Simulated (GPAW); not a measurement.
**Quasiparticle gap of LiF (P6_3mc) in GPAW**

How does a plane-wave GW calculation on LiF (P6_3mc) run from the first input to the gap?

Program: GPAW 26.7.0. Level of theory: LDA and many-body steps on it, plane waves. Results are calculated unless marked as measured.

**1. The starting structure**

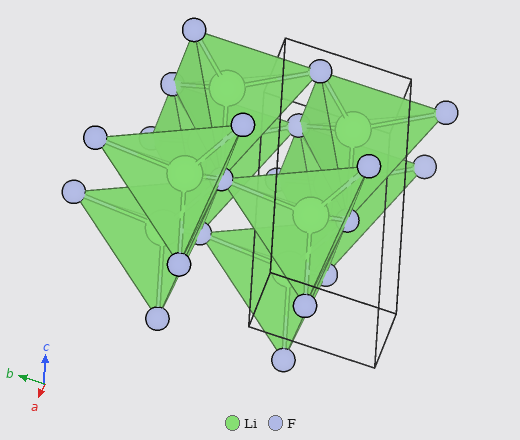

Start, viewed from a free direction; lithium green, fluorine light blue. 2×2×1 cells are drawn. Some periodic images of atoms are drawn too.

As a file:

```
Li F
1.0
     3.06094    0.00000    0.00000
    -1.53047    2.65085    0.00000
     0.00000    0.00000    4.80732
Li F
2 2
Direct
  0.33333 0.66667 0.38115
  0.66667 0.33333 0.88115
  0.33333 0.66667 0.99384
  0.66667 0.33333 0.49384
```

The cell and positions are those that the Materials Project relaxed with its own functionals (PBE, PBE+U or r2SCAN), kept fixed. This is not the form that LiF usually takes at ambient conditions.

**2. Ground state**

This step: GPAW 26.7.0; DFT, LDA, plane waves, PAW.

The ground-state density comes first.

Input file run.py:

```python
import json
import numpy as np
from gpaw.mpi import world
from ase import Atoms
from gpaw import GPAW, PW, FermiDirac

atoms = Atoms(['Li', 'Li', 'F', 'F'],
    cell=[[3.0609398175, 0.0000000000, 0.0000000000],
      [-1.5304699087, 2.6508516414, 0.0000000000],
      [0.0000000000, 0.0000000000, 4.8073245700]],
    scaled_positions=[[0.3333333333, 0.6666666667, 0.3811542600],
      [0.6666666667, 0.3333333333, 0.8811542600],
      [0.3333333333, 0.6666666667, 0.9938437400],
      [0.6666666667, 0.3333333333, 0.4938437400]],
    pbc=(True, True, True))
calc = GPAW(mode=PW(600),
    xc='LDA',
    kpts={'size': (9, 9, 6), 'gamma': True},
    occupations=FermiDirac(0.001),
    nbands=-8,
    convergence={'density': 1e-6, 'bands': -3},
    maxiter=100,
    txt='gs.txt')
atoms.calc = calc
res = {'energy': atoms.get_potential_energy()}
kpts = calc.get_ibz_k_points()
res['kpts'] = kpts
res['eigenvalues'] = [calc.get_eigenvalues(kpt=k) for k in range(len(kpts))]
res['n_electrons'] = calc.get_number_of_electrons()
calc.write('gs.gpw')

if world.rank == 0:
    with open('result.json', 'w') as f:
        json.dump(res, f, default=lambda x: x.tolist())
```

The run is started by

```
$ mpirun -n 4 gpaw python run.py
```

Numbers of over 12 decimals in the logs are rounded to 6 here.

The program printed:

```text
__  _  _
 | _ |_)|_||  |
 |__||  | ||/\| - 26.7.0

Input parameters:
  mode=PW(ecut=600.0),
  convergence={'density': 1e-06, 'bands': -3},
  kpts=MonkhorstPack(size=(9, 9, 6), gamma=True),
  maxiter=100,
  nbands=-8,
  occupations=Occupations(name='fermi-dirac', width=0.001, fixmagmom=False),
  xc=XC(name='LDA')
  [... matrices ...]
Diagonalizing LCAO Hamiltonian
Converting LCAO to pw mode

        F
           Li

           F
        Li

Atoms  # Å, Bohr magnetons
|   | symbol |         x |        y |        z |    initial magnetic moments |
| 0 |     Li | -0.000000 | 1.767234 | 1.832332 | ( 0.0000,  0.0000,  0.0000) |
| 1 |     Li |  1.530470 | 0.883617 | 4.235995 | ( 0.0000,  0.0000,  0.0000) |
| 2 |      F | -0.000000 | 1.767234 | 4.777729 | ( 0.0000,  0.0000,  0.0000) |
| 3 |      F |  1.530470 | 0.883617 | 2.374067 | ( 0.0000,  0.0000,  0.0000) |

Unit cell  # Å
| periodic |         x |        y |        z |  lengths |     angles |
|      yes |  3.060940 | 0.000000 | 0.000000 | 3.060940 |  90.000000 |
|      yes | -1.530470 | 2.650852 | 0.000000 | 3.060940 |  90.000000 |
|      yes |  0.000000 | 0.000000 | 4.807325 | 4.807325 | 120.000000 |

Number of symmetries: 6
Symmetry operations  # r_c * U_cc + t_c -> r_c
|   | kind |            matrix            |
| 0 |  σ   |  1, 1, 0,  0,-1, 0,  0, 0, 1 |
| 1 |  E   |  1, 0, 0,  0, 1, 0,  0, 0, 1 |
| 2 |  C3  |  0, 1, 0, -1,-1, 0,  0, 0, 1 |
| 3 |  σ   |  0,-1, 0, -1, 0, 0,  0, 0, 1 |
| 4 |  σ   | -1, 0, 0,  1, 1, 0,  0, 0, 1 |
| 5 |  C3  | -1,-1, 0,  1, 0, 0,  0, 0, 1 |

BZ-sampling:
  Number of BZ points: 486
  Number of IBZ points: 62

  Monkhorst-Pack size: [9, 9, 6]
  Monkhorst-Pack shift: [0.0, 0.0, 0.083333]

K-points  # in reciprocal-cell coordinates
|     |                                coordinates |     weight |
|   0 | (  0.00000000,   0.00000000,   0.00000000) | 0.00205761 |
|   1 | (  0.00000000,   0.00000000,   0.16666667) | 0.00411523 |
|   2 | (  0.00000000,   0.00000000,   0.33333333) | 0.00411523 |
|   3 | (  0.00000000,   0.00000000,   0.50000000) | 0.00205761 |
|   4 | (  0.11111111,   0.00000000,  -0.33333333) | 0.01234568 |
|   5 | (  0.11111111,   0.00000000,  -0.16666667) | 0.01234568 |
|   6 | (  0.11111111,   0.00000000,   0.00000000) | 0.01234568 |
|   7 | (  0.11111111,   0.00000000,   0.16666667) | 0.01234568 |
|   8 | (  0.11111111,   0.00000000,   0.33333333) | 0.01234568 |
|   9 | (  0.11111111,   0.00000000,   0.50000000) | 0.01234568 |
| ... |                                            |            |
|  61 | (  0.44444444,   0.44444444,   0.50000000) | 0.01234568 |

Plane wave coefficients: 1323
Cutoff: 600.0 eV

Spin-components: 1 (collinear spins)
Bands:           16
Projectors:      16
Spin-degeneracy: 2
Datatype:        complex128

  Storage: CPU
  Wave functions: 20_681_216 bytes (5_170_304 per core)
  Projectors: 27_144_096 bytes (6_786_024 per core)
  [... matrices ...]
Parallelization:
  kpt:    4
  domain: 1
  band:   1

Density:
  Valence electrons: 16.0
  Components: 1
  Grid points: [18 18 28]
  Charge: 0.0  # |e|

Potential:
  Grid points: [18 18 28]

species:
  Li:
    name:    Lithium
    Z:       3.0
    valence: 1
    core:    2
    charge:  0.0  # [|e|]
    compensation charges:
      type: gauss
      rc: 0.33  # [Å]
      lmax: 2
    cutoffs:
      filter: 1.91  # [Å]
      core: 2.55  # [Å]
    projectors
    | kind |    occ | energy [eV] | rcut [Å] |
    |   2s |  1.000 |      -2.874 |    1.058 |
    |   2p |  0.000 |      -1.126 |    1.058 |
    |    s |        |      24.338 |    1.058 |

    Using partial waves for Li as LCAO basis

  F:
    name:    Fluorine
    Z:       9.0
    valence: 7
    core:    2
    charge:  0.0  # [|e|]
    compensation charges:
      type: gauss
      rc: 0.20  # [Å]
      lmax: 2
    cutoffs:
      filter: 1.14  # [Å]
      core: 0.74  # [Å]
    projectors
    | kind |    occ | energy [eV] | rcut [Å] |
    |   2s |  2.000 |     -29.647 |    0.635 |
    |   2p |  5.000 |     -11.293 |    0.635 |
    |    s |        |      -2.435 |    0.635 |
    |    p |        |      15.918 |    0.635 |
    |    d |        |       0.000 |    0.635 |

    Using partial waves for F as LCAO basis

Reference energy: -5797.135176  # eV

eigensolver:
  PPCG
  Converge bands: -3
  niter=2

density mixing:
  MSR1-Mixer
  Pratt-step length: 0.05
  Maximum mixing coefficient: 0.75
  Old densities: 10
  SVD Regularization: 0.005
  Good broyden scale: 1.0
  Trust region scale: 1.0
  Backstep threshold: 4.0
  History deletion threshold: 6.0
  Fourier metric: weight=20.0, sigma=0.015

occupation numbers:
  Fermi-Dirac:
    width: 0.0010  # eV

poisson solver:
  ecut: 4800.0  # eV

xc functional:
  name: None

Initialization done in: 1.622 s

convergence criteria:
- Maximum integral of absolute [dens]ity change: 1e-06 electrons / valence electron
- Maximum [total energy] change in last 3 cyles: 0.0005 eV / valence electron
- Maximum integral of absolute [eigenst]ate change: 4e-08 eV^2 / valence electron
maximum number of iterations: 100

SCF iterations
|iter     |     time |      energy | eigst |  dens |
|iter:   1|  |  -21.039442 | +1.00 |       |
|iter:   2|  |  -20.879607 | -0.58 | -1.00 |
|iter:   3|  |  -20.412956 | -0.77 | -1.05 |
|iter:   4|  |  -20.410531 | -3.09 | -1.47 |
|iter:   5|  |  -20.412157c| -3.48 | -1.78 |
|iter:   6|  |  -20.412171c| -5.21 | -2.95 |
|iter:   7|  |  -20.412176c| -6.11 | -3.29 |
|iter:   8|  |  -20.412176c| -7.53c| -4.86 |
|iter:   9|  |  -20.412176c| -7.89c| -5.28 |
|iter:  10|  |  -20.412176c| -8.77c| -6.43c|

Converged in 10 steps
SCF loop duration: 3.901 s (0.390 s/step)
Energy contributions relative to reference atoms: (reference = -5797.135176)
  [... matrices ...]
Energy contributions:
  Kinetic:          25.468694
  Coulomb:         -25.241697
  Zero:              0.398136
  External:          0.000000
  Xc:              -21.037309
  Entropy:          -0.000000
  Spinorbit:         0.000000
  ----------------------------
  Free energy:     -20.412176
  Extrapolated:    -20.412176

dipole moment: (0.000003, 0.000005, 14.670977)  # |e|*Ang

Fermi level: 0.445
Eigenvalues  # (at kpt = [0.000, 0.000, 0.000])
| band index |      eig [eV] | occ [0-2] |
|          0 |       -21.655 |     2.000 |
|          1 |       -21.362 |     2.000 |
|          2 |        -4.813 |     2.000 |
|          3 |        -2.988 |     2.000 |
|          4 |        -2.988 |     2.000 |
|          5 |        -2.648 |     2.000 |
|          6 |        -2.648 |     2.000 |
|          7 |        -2.498 |     2.000 |
|          8 |         5.061 |     0.000 |
|          9 |         9.313 |     0.000 |
|         10 |        12.602 |     0.000 |
|         11 |        15.808 |     0.000 |
|         12 |        15.808 |     0.000 |
|         13 |        16.911 |     0.000 |
|         14 |        16.911 |     0.000 |
|         15 |        17.583 |     0.000 |

Gap: 7.558 eV
Transition (v -> c):
  (s=0, k=0, n=7, [0.00, 0.00, 0.00]) -> (s=0, k=0, n=8, [0.00, 0.00, 0.00])
No difference between direct/indirect transitions
# Writing to gs.gpw (mode='')
  [... matrices ...]
```

Run time: 7.2 s. Hardware: 4 MPI ranks of Intel Xeon Platinum 8375C at 2.90GHz (Ice Lake), shared host; peak memory 0.66 GiB; 28 s of CPU time.

This step gave:

```yaml
total_energy: -20.41 eV
gap: 7.558 eV
k_of_the_valence_top: 0, 0, 0
k_of_the_conduction_bottom: 0, 0, 0
least_direct_gap: 7.558 eV
```

The gap is direct, at Γ.

**3. Bands along the symmetry lines**

Levels along a band path, at the cheap level, show where the edges lie and whether the meshes to come will hold them.

Input file run.py:

```python
import json
import numpy as np
from gpaw.mpi import world
from gpaw import GPAW

path = [[0.000000, 0.000000, 0.000000],
    [0.062500, 0.000000, 0.000000],
    [0.125000, 0.000000, 0.000000],
    [0.187500, 0.000000, 0.000000],
    [0.250000, 0.000000, 0.000000],
    [0.312500, 0.000000, 0.000000],
    [0.375000, 0.000000, 0.000000],
    [0.437500, 0.000000, 0.000000],
    [0.500000, 0.000000, 0.000000],
    [0.479167, 0.041667, 0.000000],
    [0.458333, 0.083333, 0.000000],
    [0.437500, 0.125000, 0.000000],
    [0.416667, 0.166667, 0.000000],
    [0.395833, 0.208333, 0.000000],
    [0.375000, 0.250000, 0.000000],
    [0.354167, 0.291667, 0.000000],
    [0.333333, 0.333333, 0.000000],
    [0.291667, 0.291667, 0.000000],
    [0.250000, 0.250000, 0.000000],
    [0.208333, 0.208333, 0.000000],
    [0.166667, 0.166667, 0.000000],
    [0.125000, 0.125000, 0.000000],
    [0.083333, 0.083333, 0.000000],
    [0.041667, 0.041667, 0.000000],
    [0.000000, 0.000000, 0.000000],
    [0.000000, 0.000000, 0.062500],
    [0.000000, 0.000000, 0.125000],
    [0.000000, 0.000000, 0.187500],
    [0.000000, 0.000000, 0.250000],
    [0.000000, 0.000000, 0.312500],
    [0.000000, 0.000000, 0.375000],
    [0.000000, 0.000000, 0.437500],
    [0.000000, 0.000000, 0.500000],
    [0.062500, 0.000000, 0.500000],
    [0.125000, 0.000000, 0.500000],
    [0.187500, 0.000000, 0.500000],
    [0.250000, 0.000000, 0.500000],
    [0.312500, 0.000000, 0.500000],
    [0.375000, 0.000000, 0.500000],
    [0.437500, 0.000000, 0.500000],
    [0.500000, 0.000000, 0.500000],
    [0.479167, 0.041667, 0.500000],
    [0.458333, 0.083333, 0.500000],
    [0.437500, 0.125000, 0.500000],
    [0.416667, 0.166667, 0.500000],
    [0.395833, 0.208333, 0.500000],
    [0.375000, 0.250000, 0.500000],
    [0.354167, 0.291667, 0.500000],
    [0.333333, 0.333333, 0.500000],
    [0.291667, 0.291667, 0.500000],
    [0.250000, 0.250000, 0.500000],
    [0.208333, 0.208333, 0.500000],
    [0.166667, 0.166667, 0.500000],
    [0.125000, 0.125000, 0.500000],
    [0.083333, 0.083333, 0.500000],
    [0.041667, 0.041667, 0.500000],
    [0.000000, 0.000000, 0.500000],
    [0.500000, 0.000000, 0.500000],
    [0.500000, 0.000000, 0.437500],
    [0.500000, 0.000000, 0.375000],
    [0.500000, 0.000000, 0.312500],
    [0.500000, 0.000000, 0.250000],
    [0.500000, 0.000000, 0.187500],
    [0.500000, 0.000000, 0.125000],
    [0.500000, 0.000000, 0.062500],
    [0.500000, 0.000000, 0.000000],
    [0.333333, 0.333333, 0.500000],
    [0.333333, 0.333333, 0.437500],
    [0.333333, 0.333333, 0.375000],
    [0.333333, 0.333333, 0.312500],
    [0.333333, 0.333333, 0.250000],
    [0.333333, 0.333333, 0.187500],
    [0.333333, 0.333333, 0.125000],
    [0.333333, 0.333333, 0.062500],
    [0.333333, 0.333333, 0.000000]]
calc = GPAW('gs.gpw').fixed_density(kpts=path,
    symmetry='off',
    nbands=18,
    convergence={'bands': 14},
    txt='bands.txt')
res = {}
kpts = calc.get_ibz_k_points()
res['kpts'] = kpts
res['eigenvalues'] = [calc.get_eigenvalues(kpt=k) for k in range(len(kpts))]
res['n_electrons'] = calc.get_number_of_electrons()

if world.rank == 0:
    with open('result.json', 'w') as f:
        json.dump(res, f, default=lambda x: x.tolist())
```

The run is started by

```
$ mpirun -n 4 gpaw python run.py
```

The program printed:

```text
Diagonalizing LCAO Hamiltonian
Converting LCAO to pw mode
convergence criteria:
- Maximum integral of absolute [eigenst]ate change: 4e-08 eV^2 / valence electron
maximum number of iterations: 100

SCF iterations
|iter     |     time |      energy | eigst |  dens |
|iter:   1|  |             | +1.26 |       |
|iter:   2|  |             | -0.48 |       |
|iter:   3|  |             | -2.30 |       |
|iter:   4|  |             | -3.92 |       |
|iter:   5|  |             | -5.33 |       |
|iter:   6|  |             | -6.75 |       |
|iter:   7|  |             | -7.87c|       |
SCF steps: 7
  __  _  _
 | _ |_)|_||  |
 |__||  | ||/\| - 26.7.0

Input parameters:
  mode=PW(ecut=600.0),
  convergence={'bands': 14},
  gpts=array([18, 18, 28]),
  kpts=KPoints(kpts=array([[0.      , 0.      , 0.      ],
         [0.0625  , 0.      , 0.      ],
         [0.125   , 0.      , 0.      ],
         [0.1875  , 0.      , 0.      ],
[...]
[0.479167, 0.041667, 0.      ],
         [0.458333, 0.083333, 0.      ],
[...]
[0.416667, 0.166667, 0.      ],
[...]
[0.5     , 0.      , 0.0625  ],
         [0.5     , 0.      , 0.      ],
[...]
[0.333333, 0.333333, 0.125   ],
         [0.333333, 0.333333, 0.0625  ],
         [0.333333, 0.333333, 0.      ]])),
  maxiter=100,
  nbands=18,
  occupations=Occupations(name='fermi-dirac', width=0.001, fixmagmom=False),
  parallel={},
  symmetry=Symmetry(point_group=False, time_reversal=False),
  xc=XC(name='LDA')
  [... matrices ...]
timing:  # [seconds]
  Total: 0.031  # ━━━━━━━━━━━━━━━━━━━━━━━━━━━━━━━━━━━━━━━━━━━━━━━━━━━━━━━━━━━
```

Wall time 6.8 s (4 MPI ranks); peak memory 0.7 GiB; 26 s of CPU time.

This step gave:

- gap: 7.558 eV
- k of the valence top: 0, 0, 0
- k of the conduction bottom: 0, 0, 0
- least direct gap: 7.558 eV

The gap is 7.558 eV, as in the run before at this level.

Electronic bands along the path, in eV, zero at the top of the highest filled band; v1 is the highest filled band, c1 the lowest empty one:

```csv
point,v4,v3,v2,v1,c1,c2,c3,c4
Γ,-0.49,-0.15,-0.15,0.00,7.56,11.81,15.10,18.31
M,-1.10,-1.07,-0.58,-0.41,10.97,11.92,14.66,14.79
K,-1.25,-1.08,-0.66,-0.66,11.81,12.98,14.15,14.15
Γ,-0.49,-0.15,-0.15,0.00,7.56,11.81,15.10,18.31
A,-0.32,-0.32,-0.32,-0.32,9.26,9.26,17.38,17.38
L,-0.75,-0.75,-0.60,-0.60,10.88,10.88,14.70,14.70
H,-1.40,-1.40,-0.40,-0.40,12.24,12.24,13.22,13.22
A,-0.32,-0.32,-0.32,-0.32,9.26,9.26,17.38,17.38
jump to L,-0.75,-0.75,-0.60,-0.60,10.88,10.88,14.70,14.70
M,-1.10,-1.07,-0.58,-0.41,10.97,11.92,14.66,14.79
jump to H,-1.40,-1.40,-0.40,-0.40,12.24,12.24,13.22,13.22
K,-1.25,-1.08,-0.66,-0.66,11.81,12.98,14.15,14.15
```

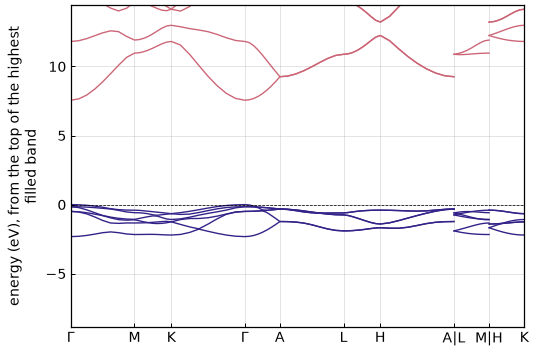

Electronic bands along the path; lines of filled and empty bands in two colours.

**4. Empty states on the mesh, 3×3×4 mesh, 98 bands**

The sums over transitions need many empty states on a uniform mesh; this step solves for them.

Input file run.py:

```python
import json
import numpy as np
from gpaw.mpi import world
from gpaw import GPAW

calc = GPAW('gs.gpw').fixed_density(kpts={'size': (3, 3, 4), 'gamma': True},
    parallel={'domain': 1, 'band': 1},
    txt='nscf.txt')
calc.diagonalize_full_hamiltonian(nbands=98)
calc.write('full.gpw', mode='all')
res = {}
kpts = calc.get_ibz_k_points()
res['kpts'] = kpts
res['eigenvalues'] = [calc.get_eigenvalues(kpt=k) for k in range(len(kpts))]
res['n_electrons'] = calc.get_number_of_electrons()

if world.rank == 0:
    with open('result.json', 'w') as f:
        json.dump(res, f, default=lambda x: x.tolist())
```

The run is started by

```
$ mpirun -n 4 gpaw python run.py
```

The program printed:

```text
Diagonalizing LCAO Hamiltonian
Converting LCAO to pw mode
convergence criteria:
- Maximum integral of absolute [eigenst]ate change: 4e-08 eV^2 / valence electron
maximum number of iterations: 100

SCF iterations
|iter     |     time |      energy | eigst |  dens |
|iter:   1|  |             | +1.14 |       |
|iter:   2|  |             | -0.44 |       |
|iter:   3|  |             | -1.37 |       |
[...]
|iter:   8|  |             | -6.25 |       |
|iter:   9|  |             | -7.25 |       |
|iter:  10|  |             | -7.77c|       |
SCF steps: 10
  __  _  _
 | _ |_)|_||  |
 |__||  | ||/\| - 26.7.0

Input parameters:
  mode=PW(ecut=600.0),
  convergence={'density': 1e-06, 'bands': -3},
  gpts=array([18, 18, 28]),
  kpts=MonkhorstPack(size=(3, 3, 4), gamma=True),
  maxiter=100,
  nbands=16,
  occupations=Occupations(name='fermi-dirac', width=0.001, fixmagmom=False),
  parallel={'domain': 1, 'band': 1},
  xc=XC(name='LDA')
Matrix size: 1309x1309
# Writing to full.gpw (mode='all')
  [... matrices ...]

timing:  # [seconds]
  Total: 4.423  # ━━━━━━━━━━━━━━━━━━━━━━━━━━━━━━━━━━━━━━━━━━━━━━━━━━━━━━━━━━━
```

The job ended after 8.1 s (4 MPI ranks; peak memory 1.2 GiB; 32 s of CPU time).

Numbers from this step:

```yaml
gap: 7.558 eV
k_of_the_valence_top: 0, 0, 0
k_of_the_conduction_bottom: 0, 0, 0
least_direct_gap: 7.558 eV
k_points_computed: 10
lowest_point_of_the_top_converged_band_above_the_valence_top: 91.4471 eV
```

On this mesh the gap is 7.558 eV.

(Continued in part 2 of 2.)

[Paths, hosts, dates, memory and timing lines, banners, echoed tables and standing remarks are left out of the program output.]

[Logs are printed without paths, hosts, clocks, repeated set-up lines and the standing remarks that a program may print on its own settings, such as how far it seeks lower states.]

[Runs of the session that timed out or met a known fault of the program may be left out.]

[Hosts, paths, dates, database ids (printed as entryN), source tags and the programs' standing remarks are cut or masked in the printed files.]
